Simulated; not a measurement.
## Phonon calculation of CuRhO₂

CuRhO₂ (R-3m, 4 atoms in the cell), computed with DFT, PBEsol, all-electron LAPW, scalar-relativistic; harmonic phonons by finite displacements, no spin polarisation.

The structure derives from an entry of the Crystallography Open Database. It belongs to a series of runs on one base structure; here: volume scaled by 1.020.

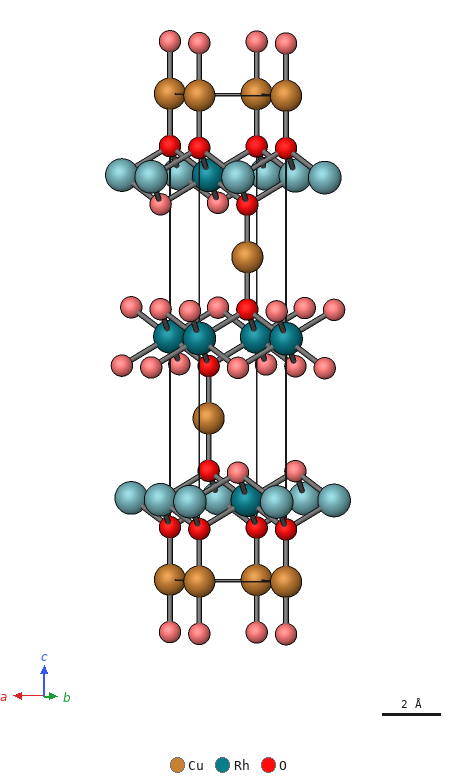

**Figure 1.** The structure (ball-and-stick view of the cell 3 times as large as that of the calculation, set on its symmetry axes, seen at an oblique angle; neighbours outside the cell are drawn fainter). An atom can appear more than once, as a periodic image. Near neighbours in the periodic cell (some may lie outside the picture): Cu has 2 O at 1.84 Å; Rh has 6 O at 2.05 Å; O has 1 Cu at 1.84 Å and 3 Rh at 2.05 Å.

Input:
```yaml
crystal:
  lattice:
    - [1.54574023633, 0.89243354154, 5.67620591092]
    - [-1.54574023633, 0.89243354154, 5.67620591092]
    - [0.0, -1.78486708308, 5.67620591092]
  atoms:
    - { symbol: Cu, position: [0.0, 0.0, 0.0] }
    - { symbol: Rh, position: [0.5, 0.5, 0.5] }
    - { symbol: O, position: [0.10781492017, 0.10781492017, 0.10781492017] }
    - { symbol: O, position: [0.89218507983, 0.89218507983, 0.89218507983] }
kpoints:
  mp_grid: { grid: [8, 8, 8] }
scf:
  occupations: { method: fixed }
hamiltonian:
  xc: pbesol
  pseudopotentials: { kind: all_electron, lapw: { basis_error: 0.001 } }
phonons:
  supercell: [1, 1, 1]
```

Run on 1 thread of Arm Neoverse V1, 24 GiB of memory available, shared host.

Launch command:
```bash
dft run input.yaml --threads 1 --pin off --max-ram 3072MiB --backend cpu --events-out ev --progress --plain --runs-dir out
```

Output:
```
LAPW: plane waves up to 11.826 Å⁻¹, error target 1.0e-3 eV per atom; small_component_spin mean_spin; O in spheres of 0.793 Å, 8 of its electrons in bands, Dirac shells []; Cu in spheres of 0.988 Å, 19 of its electrons in bands, Dirac shells []; Rh in spheres of 0.988 Å, 35 of its electrons in bands, Dirac shells [] (how accurate: hamiltonian.pseudopotentials.lapw.basis_error, Limitations)
Engine: dft, aarch64-unknown-linux-gnu
Pseudopotentials: kind: all_electron
Pseudopotential: Cu, LAPW, valence charge 19, lapw/all_electron/scalar/gaussian/Cu, Koelling and Harmon's equation, gaussian nucleus
Pseudopotential: Rh, LAPW, valence charge 35, lapw/all_electron/scalar/gaussian/Rh, Koelling and Harmon's equation, gaussian nucleus
Pseudopotential: O, LAPW, valence charge 8, lapw/all_electron/scalar/gaussian/O, Koelling and Harmon's equation, gaussian nucleus
Functional definition: PBEsol
  exchange = pbesol_x
  correlation = pbesol_c
davidson cushion auto → on  (no smearing: the cushion is to keep the highest requested band from converging to the state above it; pin scf.eigensolver.cushion to override)
Crystal: 4 atoms, lattice volume = 46.981 Å³
Basis set: ecut = 532.821839803518 eV, 1311 PW (Γ), FFT grids on a1−a3, a2−a3, a3, exchange–correlation at level 2
Bands: 42, of which v1, the nominal top of the filled ones, is band 35 counted from 1 (34 counted from 0)
Symmetry: 12 space group operations
k-points: 65 of 512
Non-local potential: Cu, projectors of the file, none
Non-local potential: Rh, projectors of the file, none
Non-local potential: O, projectors of the file, none
Initial density: superposition of atomic densities (chi_scale 0.1, normalization cell, long waves kept (reshape's long-wave potential 0.65 eV rms))
Initial wavefunctions: plane waves of lowest kinetic energy (no species holds an atomic orbital)
Functional: x = pbesol(κ = 0.804, μ = 0.12345679012345678), c = pbesol(β = 0.046)
iter 1 solved again at ethr=1.58e-2 eV; its pass at ethr=1.00e-1 eV (dr2=1.10e1 eV) is discarded
SCF iter   1: F=—  HF=-179206.201506 eV  |F-HF|=—  |Δ(HF+E_count)|=         —  Δρ=1.49e-1  dr2=1.11e1  ethr=1.58e-2  ⟨swp⟩=2.0  Hψ=17443  notcnv=0
preconditioner: auto → Resta (q_TF=auto, 2.916 Å⁻¹)  ε∞=7.5  [insulator: Δε(μ)=0.035 eV  Ē_g=12.055 eV  n_scr=22 (ndim 8)  ℏωp=30.6 eV  f_vac=0.099  ε∞_Penn≈7.5]
SCF iter   2: F=—  HF=-179206.566121 eV  |F-HF|=—  |Δ(HF+E_count)|=   3.65e-1  Δρ=7.01e-2  dr2=1.96e0  ethr=1.58e-2  ⟨swp⟩=3.0  Hψ=8062  notcnv=0
SCF iter   3: F=—  HF=-179202.237000 eV  |F-HF|=—  |Δ(HF+E_count)|=    4.33e0  Δρ=2.92e-2  dr2=3.62e-1  ethr=2.80e-3  ⟨swp⟩=3.0  Hψ=9067  notcnv=0
SCF iter   4: F=—  HF=-179202.171519 eV  |F-HF|=—  |Δ(HF+E_count)|=         —  Δρ=1.81e-2  dr2=1.57e-1  ethr=5.18e-4  ⟨swp⟩=2.0  Hψ=8450  notcnv=0
the basis was enlarged: its passes take 699.2 KiB over the memory plan, 1 of 1 planned eigensolver slots
SCF iter   5: F=—  HF=-179202.149476 eV  |F-HF|=—  |Δ(HF+E_count)|=   2.20e-2  Δρ=6.48e-3  dr2=4.26e-2  ethr=2.24e-4  ⟨swp⟩=2.6  Hψ=8378  notcnv=0
iter 6 solved again at ethr=4.50e-6 eV; its pass at ethr=6.08e-5 eV (dr2=3.15e-3 eV) is discarded
SCF iter   6: F=—  HF=-179202.138838 eV  |F-HF|=—  |Δ(HF+E_count)|=   1.06e-2  Δρ=2.07e-3  dr2=3.15e-3  ethr=4.50e-6  ⟨swp⟩=2.0  Hψ=14497  notcnv=0
SCF iter   7: F=—  HF=-179202.138608 eV  |F-HF|=—  |Δ(HF+E_count)|=   2.29e-4  Δρ=1.01e-3  dr2=5.17e-4  ethr=4.49e-6  ⟨swp⟩=3.0  Hψ=8768  notcnv=0
SCF iter   8: F=—  HF=-179202.138423 eV  |F-HF|=—  |Δ(HF+E_count)|=   1.85e-4  Δρ=4.19e-4  dr2=9.65e-5  ethr=7.39e-7  ⟨swp⟩=2.9  Hψ=8530  notcnv=0  defer=1
SCF iter   9: F=—  HF=-179202.138418 eV  |F-HF|=—  |Δ(HF+E_count)|=   4.77e-6  Δρ=8.83e-5  dr2=7.98e-6  ethr=1.38e-7  ⟨swp⟩=3.0  Hψ=8741  notcnv=0
SCF iter  10: F=—  HF=-179202.138416 eV  |F-HF|=—  |Δ(HF+E_count)|=   2.24e-6  Δρ=3.50e-5  dr2=8.32e-7  ethr=1.14e-8  ⟨swp⟩=3.0  Hψ=8728  notcnv=0
SCF iter  11: F=—  HF=-179202.138415 eV  |F-HF|=—  |Δ(HF+E_count)|=   2.56e-7  Δρ=1.13e-5  dr2=6.39e-8  ethr=1.19e-9  ⟨swp⟩=2.9  Hψ=8546  notcnv=0
SCF iter  12: F=—  HF=-179202.138415 eV  |F-HF|=—  |Δ(HF+E_count)|=   3.50e-8  Δρ=7.65e-6  dr2=2.87e-8  ethr=9.12e-11  ⟨swp⟩=3.0  Hψ=9051  notcnv=0
SCF iter  13: F=-179202.138415 eV  HF=-179202.138415 eV  |F-HF|=1.46e-10  |Δ(HF+E_count)|=   2.73e-8  Δρ=7.89e-7  dr2=1.84e-10  ethr=4.10e-11  ⟨swp⟩=3.0  Hψ=8888  notcnv=0
SCF 1 converged in 13 iterations: F = -179202.138415 eV  dr2 = 1.84e-10
Symmetry: 2 space group operations
k-points: 150 of 512 (time reversal used)
Initial density: handed on by an earlier stage of this run
Initial wavefunctions: plane waves of lowest kinetic energy (no species holds an atomic orbital; no wavefunctions were taken with the density)
iter 1 solved again at ethr=2.31e-7 eV; its pass at ethr=1.00e-1 eV (dr2=1.62e-4 eV) is discarded
SCF iter   1: F=—  HF=-179202.137915 eV  |F-HF|=—  |Δ(HF+E_count)|=         —  Δρ=4.32e-4  dr2=1.46e-4  ethr=2.31e-7  ⟨swp⟩=4.3  Hψ=50161  notcnv=0
preconditioner: auto → Resta (q_TF=auto, 2.916 Å⁻¹)  ε∞=7.6  [insulator: Δε(μ)=0.770 eV  Ē_g=11.949 eV  n_scr=22 (ndim 8)  ℏωp=30.6 eV  f_vac=0.128  ε∞_Penn≈7.6]
SCF iter   2: F=—  HF=-179202.137900 eV  |F-HF|=—  |Δ(HF+E_count)|=   1.49e-5  Δρ=2.67e-4  dr2=3.03e-5  ethr=2.09e-7  ⟨swp⟩=3.0  Hψ=19795  notcnv=0  defer=1
SCF iter   3: F=—  HF=-179202.137891 eV  |F-HF|=—  |Δ(HF+E_count)|=   9.67e-6  Δρ=1.24e-4  dr2=1.01e-5  ethr=4.33e-8  ⟨swp⟩=2.2  Hψ=19549  notcnv=0
iter 4 solved again at ethr=1.11e-9 eV; its pass at ethr=1.45e-8 eV (dr2=7.75e-7 eV) is discarded
SCF iter   4: F=—  HF=-179202.137890 eV  |F-HF|=—  |Δ(HF+E_count)|=   8.95e-7  Δρ=3.08e-5  dr2=7.70e-7  ethr=1.11e-9  ⟨swp⟩=2.0  Hψ=33557  notcnv=0  defer=2
SCF iter   5: F=—  HF=-179202.137890 eV  |F-HF|=—  |Δ(HF+E_count)|=   1.13e-7  Δρ=3.00e-5  dr2=6.36e-7  ethr=1.10e-9  ⟨swp⟩=3.0  Hψ=20440  notcnv=0  defer=1
SCF iter   6: F=—  HF=-179202.137889 eV  |F-HF|=—  |Δ(HF+E_count)|=   3.23e-7  Δρ=1.27e-5  dr2=1.16e-7  ethr=9.09e-10  ⟨swp⟩=2.0  Hψ=19500  notcnv=0
SCF iter   7: F=—  HF=-179202.137889 eV  |F-HF|=—  |Δ(HF+E_count)|=   4.67e-8  Δρ=3.87e-6  dr2=1.26e-8  ethr=1.65e-10  ⟨swp⟩=2.0  Hψ=19506  notcnv=0
SCF iter   8: F=—  HF=-179202.137889 eV  |F-HF|=—  |Δ(HF+E_count)|=  8.15e-10  Δρ=2.16e-6  dr2=2.80e-9  ethr=1.80e-11  ⟨swp⟩=2.1  Hψ=19523  notcnv=0
SCF iter   9: F=-179202.137889 eV  HF=-179202.137889 eV  |F-HF|=2.91e-11  |Δ(HF+E_count)|=  4.95e-10  Δρ=5.00e-7  dr2=1.27e-10  ethr=1.67e-11 (applied; sched 4.00e-12)  ⟨swp⟩=2.0  Hψ=19500  notcnv=0
SCF 2 converged in 9 iterations: F = -179202.137889 eV  dr2 = 1.27e-10
iter 1 solved again at ethr=8.19e-8 eV; its pass at ethr=1.00e-1 eV (dr2=5.73e-5 eV) is discarded
SCF iter   1: F=—  HF=-179202.137157 eV  |F-HF|=—  |Δ(HF+E_count)|=         —  Δρ=5.11e-4  dr2=4.04e-5  ethr=8.19e-8  ⟨swp⟩=5.1  Hψ=51725  notcnv=0
preconditioner: auto → Resta (q_TF=auto, 2.916 Å⁻¹)  ε∞=7.6  [insulator: Δε(μ)=0.769 eV  Ē_g=11.949 eV  n_scr=22 (ndim 8)  ℏωp=30.6 eV  f_vac=0.128  ε∞_Penn≈7.6]
SCF iter   2: F=—  HF=-179202.137166 eV  |F-HF|=—  |Δ(HF+E_count)|=   9.51e-6  Δρ=2.89e-4  dr2=9.78e-6  ethr=5.77e-8  ⟨swp⟩=3.0  Hψ=19974  notcnv=0
SCF iter   3: F=—  HF=-179202.137176 eV  |F-HF|=—  |Δ(HF+E_count)|=   9.85e-6  Δρ=1.17e-4  dr2=6.71e-6  ethr=1.40e-8  ⟨swp⟩=2.9  Hψ=19722  notcnv=0
SCF iter   4: F=—  HF=-179202.137176 eV  |F-HF|=—  |Δ(HF+E_count)|=   4.98e-7  Δρ=5.45e-5  dr2=6.95e-7  ethr=9.59e-9  ⟨swp⟩=2.1  Hψ=19520  notcnv=0
SCF iter   5: F=—  HF=-179202.137176 eV  |F-HF|=—  |Δ(HF+E_count)|=   2.86e-7  Δρ=2.50e-5  dr2=2.95e-7  ethr=9.92e-10  ⟨swp⟩=2.9  Hψ=19685  notcnv=0
SCF iter   6: F=—  HF=-179202.137176 eV  |F-HF|=—  |Δ(HF+E_count)|=   1.25e-7  Δρ=1.18e-5  dr2=5.57e-8  ethr=4.21e-10  ⟨swp⟩=2.4  Hψ=19574  notcnv=0
SCF iter   7: F=—  HF=-179202.137176 eV  |F-HF|=—  |Δ(HF+E_count)|=   2.91e-8  Δρ=3.92e-6  dr2=7.04e-9  ethr=7.96e-11  ⟨swp⟩=3.0  Hψ=20228  notcnv=0  defer=1
SCF iter   8: F=-179202.137176 eV  HF=-179202.137176 eV  |F-HF|=7.28e-10  |Δ(HF+E_count)|=   5.94e-9  Δρ=1.11e-6  dr2=7.88e-10  ethr=1.79e-11 (applied; sched 1.01e-11)  ⟨swp⟩=3.0  Hψ=20492  notcnv=0  defer=1
SCF 3 converged in 8 iterations: F = -179202.137176 eV  dr2 = 7.88e-10
iter 1 solved again at ethr=2.79e-7 eV; its pass at ethr=1.00e-1 eV (dr2=1.95e-4 eV) is discarded
SCF iter   1: F=—  HF=-179202.137667 eV  |F-HF|=—  |Δ(HF+E_count)|=         —  Δρ=6.29e-4  dr2=1.77e-4  ethr=2.79e-7  ⟨swp⟩=4.4  Hψ=49991  notcnv=0
preconditioner: auto → Resta (q_TF=auto, 2.916 Å⁻¹)  ε∞=7.6  [insulator: Δε(μ)=0.769 eV  Ē_g=11.949 eV  n_scr=22 (ndim 8)  ℏωp=30.6 eV  f_vac=0.129  ε∞_Penn≈7.6]
SCF iter   2: F=—  HF=-179202.137628 eV  |F-HF|=—  |Δ(HF+E_count)|=   3.98e-5  Δρ=3.87e-4  dr2=7.98e-5  ethr=2.53e-7  ⟨swp⟩=2.1  Hψ=19521  notcnv=0
SCF iter   3: F=—  HF=-179202.137626 eV  |F-HF|=—  |Δ(HF+E_count)|=   1.46e-6  Δρ=3.03e-4  dr2=4.68e-5  ethr=1.14e-7  ⟨swp⟩=3.0  Hψ=19767  notcnv=0
SCF iter   4: F=—  HF=-179202.137602 eV  |F-HF|=—  |Δ(HF+E_count)|=   2.46e-5  Δρ=1.30e-4  dr2=1.16e-5  ethr=6.69e-8  ⟨swp⟩=3.0  Hψ=19755  notcnv=0
iter 5 solved again at ethr=1.44e-9 eV; its pass at ethr=1.66e-8 eV (dr2=1.01e-6 eV) is discarded
SCF iter   5: F=—  HF=-179202.137598 eV  |F-HF|=—  |Δ(HF+E_count)|=   3.45e-6  Δρ=4.77e-5  dr2=1.00e-6  ethr=1.44e-9  ⟨swp⟩=2.0  Hψ=33453  notcnv=0
SCF iter   6: F=—  HF=-179202.137598 eV  |F-HF|=—  |Δ(HF+E_count)|=   1.42e-7  Δρ=1.40e-5  dr2=8.67e-8  ethr=1.43e-9  ⟨swp⟩=2.1  Hψ=19510  notcnv=0
SCF iter   7: F=—  HF=-179202.137598 eV  |F-HF|=—  |Δ(HF+E_count)|=   2.12e-8  Δρ=5.94e-6  dr2=1.56e-8  ethr=1.24e-10  ⟨swp⟩=3.0  Hψ=19958  notcnv=0
SCF iter   8: F=—  HF=-179202.137598 eV  |F-HF|=—  |Δ(HF+E_count)|=   6.05e-9  Δρ=2.54e-6  dr2=3.38e-9  ethr=2.22e-11  ⟨swp⟩=3.0  Hψ=20181  notcnv=0
SCF iter   9: F=—  HF=-179202.137598 eV  |F-HF|=—  |Δ(HF+E_count)|=   1.16e-9  Δρ=1.51e-6  dr2=1.25e-9  ethr=1.71e-11 (applied; sched 4.83e-12)  ⟨swp⟩=3.0  Hψ=19725  notcnv=0
SCF iter  10: F=-179202.137598 eV  HF=-179202.137598 eV  |F-HF|=2.33e-10  |Δ(HF+E_count)|=  4.07e-10  Δρ=5.45e-7  dr2=1.60e-10  ethr=1.67e-11 (applied; sched 1.79e-12)  ⟨swp⟩=2.0  Hψ=19500  notcnv=0
SCF 4 converged in 10 iterations: F = -179202.137598 eV  dr2 = 1.60e-10
iter 1 solved again at ethr=2.71e-7 eV; its pass at ethr=1.00e-1 eV (dr2=1.90e-4 eV) is discarded
SCF iter   1: F=—  HF=-179202.137628 eV  |F-HF|=—  |Δ(HF+E_count)|=         —  Δρ=6.28e-4  dr2=1.76e-4  ethr=2.71e-7  ⟨swp⟩=4.3  Hψ=50013  notcnv=0
preconditioner: auto → Resta (q_TF=auto, 2.916 Å⁻¹)  ε∞=7.6  [insulator: Δε(μ)=0.765 eV  Ē_g=11.949 eV  n_scr=22 (ndim 8)  ℏωp=30.6 eV  f_vac=0.128  ε∞_Penn≈7.6]
SCF iter   2: F=—  HF=-179202.137589 eV  |F-HF|=—  |Δ(HF+E_count)|=   3.98e-5  Δρ=3.87e-4  dr2=7.95e-5  ethr=2.51e-7  ⟨swp⟩=2.2  Hψ=19523  notcnv=0
SCF iter   3: F=—  HF=-179202.137587 eV  |F-HF|=—  |Δ(HF+E_count)|=   1.70e-6  Δρ=3.02e-4  dr2=4.58e-5  ethr=1.14e-7  ⟨swp⟩=3.0  Hψ=19741  notcnv=0
SCF iter   4: F=—  HF=-179202.137563 eV  |F-HF|=—  |Δ(HF+E_count)|=   2.40e-5  Δρ=1.33e-4  dr2=1.22e-5  ethr=6.54e-8  ⟨swp⟩=3.0  Hψ=19764  notcnv=0
iter 5 solved again at ethr=1.45e-9 eV; its pass at ethr=1.75e-8 eV (dr2=1.01e-6 eV) is discarded
SCF iter   5: F=—  HF=-179202.137559 eV  |F-HF|=—  |Δ(HF+E_count)|=   3.62e-6  Δρ=4.77e-5  dr2=1.01e-6  ethr=1.45e-9  ⟨swp⟩=2.0  Hψ=33453  notcnv=0
SCF iter   6: F=—  HF=-179202.137559 eV  |F-HF|=—  |Δ(HF+E_count)|=   1.48e-7  Δρ=1.37e-5  dr2=8.23e-8  ethr=1.44e-9  ⟨swp⟩=2.1  Hψ=19513  notcnv=0
SCF iter   7: F=—  HF=-179202.137559 eV  |F-HF|=—  |Δ(HF+E_count)|=   1.85e-8  Δρ=5.82e-6  dr2=1.47e-8  ethr=1.18e-10  ⟨swp⟩=3.0  Hψ=19969  notcnv=0
SCF iter   8: F=—  HF=-179202.137559 eV  |F-HF|=—  |Δ(HF+E_count)|=   4.45e-9  Δρ=2.47e-6  dr2=3.10e-9  ethr=2.10e-11  ⟨swp⟩=3.0  Hψ=20157  notcnv=0
SCF iter   9: F=—  HF=-179202.137559 eV  |F-HF|=—  |Δ(HF+E_count)|=   1.37e-9  Δρ=1.55e-6  dr2=1.35e-9  ethr=1.71e-11 (applied; sched 4.44e-12)  ⟨swp⟩=3.0  Hψ=19761  notcnv=0
SCF iter  10: F=-179202.137559 eV  HF=-179202.137559 eV  |F-HF|=2.04e-10  |Δ(HF+E_count)|=  2.62e-10  Δρ=5.32e-7  dr2=1.52e-10  ethr=1.67e-11 (applied; sched 1.92e-12)  ⟨swp⟩=2.0  Hψ=19500  notcnv=0
SCF 5 converged in 10 iterations: F = -179202.137559 eV  dr2 = 1.52e-10
SCF converged after 13 iterations
Free energy (F): -179202.138415 eV
Harris-Foulkes:  -179202.138415 eV  (|F-HF|=1.46e-10)
Internal energy: -179202.138415 eV  (E = F + TS)
E sigma→0 (E₀):  -179202.138415 eV
Fermi energy:    12.964669 eV
--- Per-component energies (eV) ---
  E_band       = -9383.023405
  E_kinetic    = 185377.644305
  E_xc         = -5967.611128
  E_electrostatic = -358612.171592  (all electrons and nuclei)
  E_smearing   = -0.000000  (= −TS)
  E_closure    = 0.000000  (closes the sum)
  E_atoms      = -179176.627082  (free atoms, spherical and without spin; not in F)
  Σ components = -179202.138415   (vs F -179202.138415, Δ=0.00e0)
  Basis errors (estimates in eV, not in F): energy 4.8e-4 per atom: plane waves 4.4e-4 (2.6e-4 summed), levels above the bands 0.0e0, relativity 6.6e-8, radial functions 4.3e-5, core shells 9.0e-8; eigenvalues (radial functions only) 5.3e-6; not estimated: angular momenta, meshes, grids; target (lapw.basis_error) 1.0e-3; muffin-tin radii O 0.793 Å, Cu 0.988 Å, Rh 0.988 Å
--- Forces (eV/Å), atoms counted from 1 ---
  atom   1  Cu     0.00000000     0.00000000     0.00000000
  atom   2  Rh     0.00000000     0.00000000     0.00000000
  atom   3  O      0.00000000     0.00000000     0.00481926
  atom   4  O      0.00000000    -0.00000000    -0.00481926
  max |Σ_I F_I| component: 2.75e-31 eV/Å
--- Band table (eV; the first three rows and the last of 65) ---
  k-point 0: bands = ["-579.2799", "-492.4126", "-492.4126", "-465.5731", "-465.5731", "-465.5322", "-283.8794", "-283.8794", "-283.7041", "-283.7041", "-283.6874", "-98.6748", "-65.6184", "-56.4034", "-56.1200", "-56.1200", "-33.5422", "-33.5422", "-33.4339", "-7.2407", "-5.7937", "4.5913", "6.0475", "6.0475", "8.7214", "9.2806", "9.7101", "9.7101", "10.8714", "10.8714", "11.0130", "11.0130", "11.3761", "11.3761", "12.2315", "15.0018", "15.8040", "15.8040", "19.3175", "20.9824", "25.4869", "29.2751"]
  k-point 1: bands = ["-579.2799", "-492.4126", "-492.4126", "-465.5731", "-465.5731", "-465.5322", "-283.8794", "-283.8794", "-283.7041", "-283.7041", "-283.6874", "-98.6748", "-65.6165", "-56.4033", "-56.1211", "-56.1203", "-33.5670", "-33.5478", "-33.4297", "-7.1008", "-5.8512", "4.8060", "5.9404", "6.1872", "8.5864", "8.9772", "9.2689", "9.7635", "10.9154", "10.9693", "10.9980", "11.0588", "11.5763", "11.7794", "12.2784", "15.1674", "15.4369", "15.6786", "19.9540", "21.2759", "25.8405", "26.6414"]
  k-point 2: bands = ["-579.2799", "-492.4126", "-492.4126", "-465.5731", "-465.5731", "-465.5322", "-283.8794", "-283.8794", "-283.7041", "-283.7041", "-283.6874", "-98.6746", "-65.6118", "-56.4030", "-56.1236", "-56.1210", "-33.6263", "-33.5614", "-33.4197", "-6.7533", "-5.9863", "5.3496", "5.8648", "6.5090", "7.3772", "8.6814", "9.0166", "10.1332", "10.9156", "11.0761", "11.1003", "11.2229", "11.8157", "12.3195", "12.4351", "14.7494", "15.4496", "15.6377", "21.0949", "21.7474", "23.4223", "26.1466"]
  k-point 64: bands = ["-579.2799", "-492.4126", "-492.4126", "-465.5731", "-465.5731", "-465.5322", "-283.8794", "-283.8794", "-283.7041", "-283.7041", "-283.6874", "-98.6748", "-65.6184", "-56.4034", "-56.1200", "-56.1200", "-33.5422", "-33.5422", "-33.4340", "-7.0964", "-6.0027", "5.5983", "6.1253", "6.1253", "7.0299", "9.1522", "9.1522", "9.3936", "10.9627", "10.9627", "11.2145", "11.2145", "11.8050", "11.8050", "12.7249", "15.5129", "15.5129", "16.1396", "17.6951", "21.4661", "25.9627", "28.8427"]
--- Phonons: 4 displaced members + reference (amplitude 0.01 Å, Σ member SCF iterations 37) ---
  symmetry images taken by strict's conditions (phonons.symmetry_images: auto; settled by no image being taken that strict refuses)
  ASR residual: 9.951e-4 → 0.000e0 eV/Å²; symmetrization residual: 1.265e-3 eV/Å²
  largest component of a force at the reference: 4.8e-3 eV/Å
  ASR residual per site (eV/Å²): 3.45e-4 9.95e-4 6.69e-4 6.69e-4
  Γ frequencies (cm⁻¹): 0.00 0.00 0.00 138.00 138.00 308.67 467.44 467.44 565.52 565.52 624.71 662.15
  density of states and harmonic sums: on the 23×23×23 q-mesh, interpolated from the force constants of a 1×1×1 supercell (no non-analytic term)
  largest difference from the sums on the solved wave vectors: F 4.02e-1 eV, S 6.61e-4 and C_V 2.58e-4 eV/K
  zero-point energy: 0.270010 eV/cell   skipped modes (ω ≤ 0): 3   left out of the sums: 2.05e-5 of the cell's modes: C_V's classical limit lies that fraction below 3 k_B per atom; for a crystal, a wire or a layer, F and S can be off by more, and a phonons.interpolated_qmesh denser along its periods is the remedy for the sampling
```

Summary:

```tsv
quantity	value
outcome	converged
space group (tolerance 0.01 Å)	R-3m (166)
electrons in bands (core shells apart)	70
free energy	−179202.1384 eV
Fermi energy	12.965 eV
gap on the k-point mesh	0.77 eV
largest force (length of the vector)	0.005 eV/Å
wall time	21 min
peak memory	1.3 GiB
```
